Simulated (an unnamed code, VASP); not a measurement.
# DyN: VASP beside the unnamed code

One calculation is typed for both programs; each brings its own data sets and cutoff. How far apart do they land?

Method: plane waves, with VASP 6.6.1 beside it; band structure at LDA, band structure at PBE and band structure at r2SCAN, in the unnamed code.

In doubt: a part-filled 4f shell, where there is one, can sit in one of many states, so energies may not be the lowest and differences between runs may mislead; derivatives with an open 4f shell can jump between states, which bears on forces and vibrations.

## Step 1: The structure

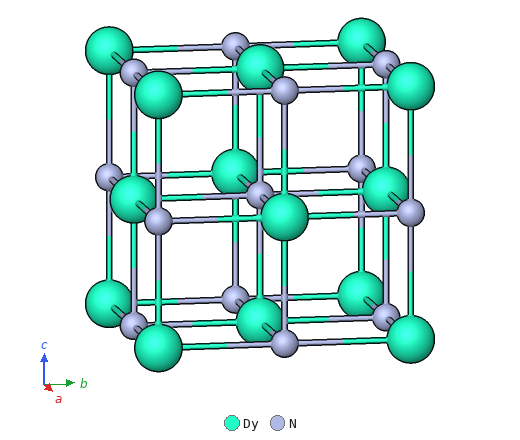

Start, viewed slightly off an axis; dysprosium teal, nitrogen light blue. This picture shows the conventional cell, with its axes. Some periodic images of atoms are drawn too.

As a file:

```cif
data_structure
_symmetry_space_group_name_H-M 'P 1'
_symmetry_Int_Tables_number 1
_cell_length_a 3.4684
_cell_length_b 3.4684
_cell_length_c 3.4684
_cell_angle_alpha 60.000
_cell_angle_beta 60.000
_cell_angle_gamma 60.000
_cell_volume 29.50
loop_
_atom_site_label
_atom_site_type_symbol
_atom_site_fract_x
_atom_site_fract_y
_atom_site_fract_z
_atom_site_occupancy
Dy1 Dy 0.00000 0.00000 0.00000 1
N2 N 0.50000 0.50000 0.50000 1
```

## Step 2: unnamed code: band structure, LDA

The unnamed code runs on its default PAW (the set named soft_2) files.

Levels along a path test the potential and the projectors away from the mesh points.

input.yaml reads:

```yaml
crystal:
  lattice:
    - [0.0, 2.4525, 2.4525]
    - [2.4525, 0.0, 2.4525]
    - [2.4525, 2.4525, 0.0]
  atoms:
    - { symbol: Dy, position: [0.0, 0.0, 0.0], spin: 5.0 }
    - { symbol: "N", position: [0.5, 0.5, 0.5] }
hamiltonian:
  xc: lda
  pseudopotentials: { kind: paw }
magnetization:
  spin_polarized: true
kpoints:
  mp_grid: { grid: [8, 8, 8] }
  band_path:
    path:
      - [0.0, 0.0, 0.0]
      - [0.16667, 0.0, 0.16667]
      - [0.33333, 0.0, 0.33333]
      - [0.5, 0.0, 0.5]
      - [0.5, 0.08333, 0.58333]
      - [0.5, 0.19444, 0.69444]
      - [0.5, 0.25, 0.75]
      - [0.45833, 0.29167, 0.75]
      - [0.40278, 0.34722, 0.75]
      - [0.375, 0.375, 0.75]
      - [0.20833, 0.20833, 0.41667]
      - [0.08333, 0.08333, 0.16667]
      - [0.0, 0.0, 0.0]
      - [0.22222, 0.22222, 0.22222]
      - [0.38889, 0.38889, 0.38889]
      - [0.51389, 0.47222, 0.51389]
      - [0.55556, 0.38889, 0.55556]
      - [0.61111, 0.27778, 0.61111]
      - [0.61111, 0.25, 0.63889]
      - [0.56944, 0.25, 0.68056]
      - [0.51389, 0.25, 0.73611]
      - [0.5, 0.27778, 0.72222]
      - [0.5, 0.38889, 0.61111]
      - [0.5, 0.47222, 0.52778]
      - [0.48611, 0.48611, 0.52778]
      - [0.43056, 0.43056, 0.63889]
      - [0.38889, 0.38889, 0.72222]
      - [0.59722, 0.19444, 0.59722]
      - [0.55556, 0.11111, 0.55556]
      - [0.5, 0.0, 0.5]
    npoints: 1
scf:
  occupations: { method: gaussian, width: 0.03 }
  n_extra_bands: 11
output:
  forces: true
  stress: true
  eigenvalues: true
  write_density: true
  write_potential: true
  elf: true
  volumetric_format: npy
```

On the command line:

```sh
> dft run input.yaml --threads 2 --pin off --max-ram 4608MiB --backend cpu --events-out ev --progress --plain --runs-dir out
```

Numbers of over 12 decimals in the logs are rounded to 6 here.

The log of the run:

```text
Warning: where this run starts from atoms, the 4f shell of Dy (site 0, from 0) starts with a moment of 4.54 μB, by Hund's first rule and in the place of the 5.00 μB that the deck gives it, the electrons of either spin spread evenly over its orbitals. The first iterations hold it so, then one of them chooses the order of the orbitals in the run's own bands; that SCF has its whole band count from the start. To start from spheres of the given moment, with no order chosen, type scf.initial_density.shell_occupations: []
scf.n_extra_bands = 11 over 13 filled bands (N_el = 25.0): the run solves 24 bands
Engine: dft, x86_64-unknown-linux-gnu
Pseudopotentials: kind: paw
Pseudopotential: Dy, paw, valence charge 20, recommended cutoff 420 eV (normal), Dy.paw
Pseudopotential: N, paw, valence charge 5, recommended cutoff 420 eV (normal), N.paw
Functional definition: SPW92
  exchange = slater_x
  correlation = pw_c
Crystal: 2 atoms, lattice volume = 29.502 Å³
Basis set: ecut = 420 eV, 561 PW (Γ)
Bands: 24, of which v1, the nominal top of the filled ones, is band 13 counted from 1 (12 counted from 0)
Symmetry: 48 space group operations
Space group: Fm-3m (ITA 225), of the structure as read, at distance tolerance 3.1e-5 Å
Magnetic group: BNS 225.116 (UNI 1618), of the structure as read, at distance tolerance 3.1e-5 Å
k-points: 29 of 512
Non-local potential: Dy, projectors of the file, l = 0: 3, l = 1: 2, l = 2: 2, l = 3: 3
Non-local potential: N, projectors of the file, l = 0: 2, l = 1: 2, l = 2: 1
PAW form: soft (Blöchl's): semilocal exchange-correlation on the pseudo side does not see the compensation charge
PAW frozen core: Dy, regenerated for the run's functional, and the local potential with it (the file was generated under x = pbe(κ = 0.804, μ = 0.219515), c = pbe(β = 0.066725))
PAW frozen core: N, regenerated for the run's functional, and the local potential with it (the file was generated under x = pbe(κ = 0.804, μ = 0.219515), c = pbe(β = 0.066725))
PAW one-centre angular grid: Dy, 590 points (default); XC on 64 Gauss nodes
PAW one-centre angular grid: N, 110 points (default); XC on 64 Gauss nodes
Initial density: superposition of atomic densities (chi_scale 0.1, normalization cell, long waves kept (reshape's long-wave potential 0.00 eV rms))
Initial wavefunctions: pseudopotential atomic-orbital guess
Functional: x = slater, c = lda
SCF iter   1: F=—  HF=-10767.962861 eV  |F-HF|=—  |Δ(HF+E_count)|=         —  Δρ=4.98e-2 (↑2.73e-2 ↓4.98e-2)  dr2=4.02e-1  dr2_m=2.32e-1  M=4.958 μB ∫|m|=4.958 μB  β_m=0.30  ethr=3.10e-3  ⟨swp⟩=5.9  Hψ=5953  notcnv=0  defer=26
preconditioner: auto → Kerker (q_TF=auto, 2.654 Å⁻¹)  [metal: Δε(μ)=0.001 eV  Ē_g=15.728 eV  σ=0.030 eV  W_gap=0.03  n_scr=14 (ndim 8)  ℏωp=32.8 eV  f_vac=0.000  D(μ)=16.89/eV (n_scr^D=530)]
spin=Collinear: Kerker preconditioning applied to the charge; magnetization (m = ρ↑ − ρ↓) channel mixes plain (no charge-response kernel on spin).
SCF iter   2: F=—  HF=-10767.871932 eV  |F-HF|=—  |Δ(HF+E_count)|=   9.09e-2  Δρ=4.01e-2 (↑2.14e-2 ↓4.01e-2)  dr2=2.55e-1  dr2_m=1.54e-1  M=4.988 μB ∫|m|=4.988 μB  β_m=0.51  ethr=1.61e-3  ⟨swp⟩=2.1  Hψ=2120  notcnv=0  defer=155
SCF iter   3: F=—  HF=-10767.916172 eV  |F-HF|=—  |Δ(HF+E_count)|=         —  Δρ=2.04e-2 (↑8.14e-3 ↓2.04e-2)  dr2=1.30e-1  dr2_m=1.78e-2  M=5.000 μB ∫|m|=5.010 μB  β_m=0.65  ethr=1.02e-3  ⟨swp⟩=2.3  Hψ=1881  notcnv=0  defer=233
Mixer restart at iter 3: flushing history
SCF iter   4: F=—  HF=-10767.628070 eV  |F-HF|=—  |Δ(HF+E_count)|=   2.88e-1  Δρ=5.52e-3 (↑5.52e-3 ↓5.27e-3)  dr2=4.76e-3  dr2_m=6.58e-3  M=5.003 μB ∫|m|=5.015 μB  β_m=0.61  ethr=5.20e-4  ⟨swp⟩=3.2  Hψ=2935  notcnv=0  defer=234
SCF iter   5: F=—  HF=-10767.666200 eV  |F-HF|=—  |Δ(HF+E_count)|=         —  Δρ=1.71e-2 (↑1.47e-3 ↓1.71e-2)  dr2=3.29e-2  dr2_m=1.89e-2  M=5.034 μB ∫|m|=5.034 μB  β_m=0.61  ethr=1.90e-5  ⟨swp⟩=3.3  Hψ=3697  notcnv=0  defer=187
Mixer restart at iter 5: flushing history
SCF iter   6: F=—  HF=-10767.632206 eV  |F-HF|=—  |Δ(HF+E_count)|=         —  Δρ=2.19e-2 (↑1.28e-3 ↓2.19e-2)  dr2=1.16e-1  dr2_m=3.26e-2  M=5.035 μB ∫|m|=5.052 μB  β_m=0.61  ethr=1.90e-5  ⟨swp⟩=3.0  Hψ=2955  notcnv=0  defer=187
Mixer restart at iter 6: flushing history
SCF iter   7: F=—  HF=-10767.652407 eV  |F-HF|=—  |Δ(HF+E_count)|=         —  Δρ=6.72e-3 (↑4.05e-3 ↓6.72e-3)  dr2=1.32e-2  dr2_m=1.36e-3  M=5.035 μB ∫|m|=5.036 μB  β_m=0.61  ethr=1.90e-5  ⟨swp⟩=3.2  Hψ=3660  notcnv=0  defer=216
[...]
SCF 1 converged in 15 iterations: F = -10767.627930 eV  dr2 = 7.20e-10
  greatest PAW one-centre occupation: 1.000 electrons in one spin orbital (limit 2), on the Dy atom at site 0 (counted from 0), in its partial waves of l = 0
Symmetry: 12 space group operations
k-points: 65 of 512
[...]
spin=Collinear: Kerker preconditioning applied to the charge; magnetization (m = ρ↑ − ρ↓) channel mixes plain (no charge-response kernel on spin).
[...]
iteration 5: the lowest order of the open f orbitals that was found in this iteration's bands is taken; the next order that was found lies 8 meV over it there
[...]
SCF iter  15: F=—  HF=-10767.628862 eV  |F-HF|=—  |Δ(HF+E_count)|=   8.55e-4  Δρ=1.30e-3 (↑1.04e-3 ↓1.30e-3)  dr2=9.76e-4  dr2_m=2.09e-5  M=5.035 μB ∫|m|=5.035 μB  β_m=0.86  ethr=4.21e-6  ⟨swp⟩=2.7  Hψ=6875  notcnv=0  defer=546
SCF iter  16: F=—  HF=-10767.628281 eV  |F-HF|=—  |Δ(HF+E_count)|=   5.81e-4  Δρ=8.80e-4 (↑6.05e-4 ↓8.80e-4)  dr2=4.23e-4  dr2_m=9.94e-6  M=5.035 μB ∫|m|=5.035 μB  β_m=0.75  ethr=3.90e-6  ⟨swp⟩=2.7  Hψ=6252  notcnv=0  defer=552
SCF iter  17: F=—  HF=-10767.627983 eV  |F-HF|=—  |Δ(HF+E_count)|=   2.98e-4  Δρ=3.55e-4 (↑2.41e-4 ↓3.55e-4)  dr2=6.67e-5  dr2_m=1.62e-6  M=5.035 μB ∫|m|=5.035 μB  β_m=0.88  ethr=1.69e-6  ⟨swp⟩=2.4  Hψ=4580  notcnv=0  defer=551
SCF iter  18: F=—  HF=-10767.627933 eV  |F-HF|=—  |Δ(HF+E_count)|=         —  Δρ=7.59e-5 (↑5.75e-5 ↓7.59e-5)  dr2=3.50e-6  dr2_m=4.78e-8  M=5.035 μB ∫|m|=5.035 μB  ethr=2.67e-7  ⟨swp⟩=2.4  Hψ=5069  notcnv=0  defer=552
Mixer restart at iter 18: flushing history
SCF iter  19: F=—  HF=-10767.634994 eV  |F-HF|=—  |Δ(HF+E_count)|=         —  Δρ=2.43e-5 (↑2.12e-5 ↓2.43e-5)  dr2=4.56e-7  dr2_m=1.19e-8  M=5.035 μB ∫|m|=5.044 μB  β_m=0.88  ethr=3.48e-8  ⟨swp⟩=4.3  Hψ=9543  notcnv=0  defer=508
SCF iter  20: F=—  HF=-10767.634994 eV  |F-HF|=—  |Δ(HF+E_count)|=   8.51e-8  Δρ=1.34e-5 (↑1.15e-5 ↓1.34e-5)  dr2=1.00e-7  dr2_m=2.94e-9  M=5.035 μB ∫|m|=5.044 μB  β_m=0.94  ethr=1.82e-9  ⟨swp⟩=2.0  Hψ=4695  notcnv=0  defer=507
SCF iter  21: F=—  HF=-10767.634994 eV  |F-HF|=—  |Δ(HF+E_count)|=   9.19e-8  Δρ=9.89e-6 (↑8.53e-6 ↓9.89e-6)  dr2=8.86e-8  dr2_m=6.19e-10  M=5.035 μB ∫|m|=5.044 μB  β_m=0.78  ethr=4.01e-10  ⟨swp⟩=2.1  Hψ=4813  notcnv=0  defer=507
SCF iter  22: F=—  HF=-10767.634994 eV  |F-HF|=—  |Δ(HF+E_count)|=   6.89e-8  Δρ=2.10e-6 (↑1.43e-6 ↓2.10e-6)  dr2=1.64e-9  dr2_m=2.36e-10  M=5.035 μB ∫|m|=5.044 μB  β_m=0.89  ethr=3.55e-10  ⟨swp⟩=2.0  Hψ=4773  notcnv=0  defer=507
SCF iter  23: F=-10767.634994 eV  HF=-10767.634994 eV  |F-HF|=1.01e-8  |Δ(HF+E_count)|=   2.71e-9  Δρ=5.91e-6 (↑8.23e-7 ↓5.91e-6)  dr2=1.03e-8  dr2_m=2.15e-9  M=5.035 μB ∫|m|=5.044 μB  ethr=6.55e-12  ⟨swp⟩=10.4  Hψ=19051  notcnv=0
SCF 2 converged in 23 iterations: F = -10767.634994 eV  dr2 = 1.03e-8
NSCF: frozen V_eff on 30 k-points
SCF converged after 23 iterations
Magnetization: 5.0352 μB (15.0176 up, 9.9824 down)
Absolute magnetization: 5.0435 μB (∫|ρ↑−ρ↓|, with the PAW one-centre terms)
Spin contamination: 0.0303 ħ² per cell (⟨S²⟩ above its minimum at these occupations)
Per-site moments (μB) at R_I (Å): [(4.888441, 1.011656), (0.080421, 1.011656)]
Free energy (F): -10767.634994 eV
Harris-Foulkes:  -10767.634994 eV  (|F-HF|=1.01e-8)
Internal energy: -10767.629775 eV  (E = F + TS)
E sigma→0 (E₀):  -10767.632385 eV
Entropy (-TS):   -0.005219 eV (-2.610 meV/atom)
Fermi energy:    14.749890 eV
--- Per-component energies (eV) ---
  E_band       = 83.377627
  E_kinetic    = 506.001596
  E_local      = -3110.064653  (includes V_loc(G=0)·N_el)
  E_nonlocal   = 804.398051
  E_hartree    = 1256.635632
  E_xc         = -246.330404
  E_vxc        = -292.756692  (∫ρ·V_xc dr)
  E_paw        = -6799.800435  (= ΣΔE_a)
  E_vpaw       = -337.477821  (= ΣTr[D̂ρ^β])
  E_aug_tail   = 0.000086  (compensation charges beyond the density's cutoff)
  E_ewald      = -3180.124213
  E_core_change = 1.654564  (= ΣΔE_core)
  E_smearing   = -0.005219  (= −TS)
  E_closure    = -0.000000  (closes the sum)
  Σ components = -10767.634994   (vs F -10767.634994, Δ=0.00e0)
--- Forces (eV/Å), atoms counted from 1 ---
  atom   1  Dy    -0.00000000    -0.00000000    -0.00000000
  atom   2  N      0.00000000     0.00000000     0.00000000
  max |Σ_I F_I| component: 1.10e-29 eV/Å
--- Stress (GPa, compression-positive) ---
      -13.159132      -0.280972       0.280972
       -0.280972     -13.159132      -0.280972
        0.280972      -0.280972     -13.159132
  P = ⅓ Tr σ = -13.1591 GPa (-131.591 kbar)
--- Band table (eV; the first three rows and the last of 130) ---
  k-point 0 ↑: bands = [... 9 lower, 11.2070, 11.2070, 11.3851, 14.5658, 14.5977, 14.5977, 17.3033, 17.3033, ... 7 higher]
  k-point 1 ↑: bands = [... 9 lower, 11.1753, 11.2081, 11.3954, 13.6471, 13.9893, 14.0191, 17.4807, 17.7215, ... 7 higher]
  k-point 2 ↑: bands = [... 9 lower, 11.0910, 11.2216, 11.4180, 12.2609, 12.9807, 13.0147, 17.9888, 18.7735, ... 7 higher]
  k-point 64 ↓: bands = [... 9 lower, 14.6701, 14.7279, 14.8957, 14.9307, 14.9835, 15.2950, 17.2230, 21.1242, ... 7 higher]
```

Run time: 18 s. Hardware: 2 threads of AMD EPYC 7R43, shared host; peak memory 0.45 GiB.

[end of part 1 of 3]

[Lines on the potential files, build, host, timing and source positions are cut from VASP's logs without a mark.]

[Logs are printed without paths, hosts, clocks, repeated set-up lines and the standing remarks that a program may print on its own settings, such as how far it seeks lower states.]

[Hosts, paths, dates, database ids (printed as entryN), source tags and the programs' standing remarks are cut or masked in the printed files.]
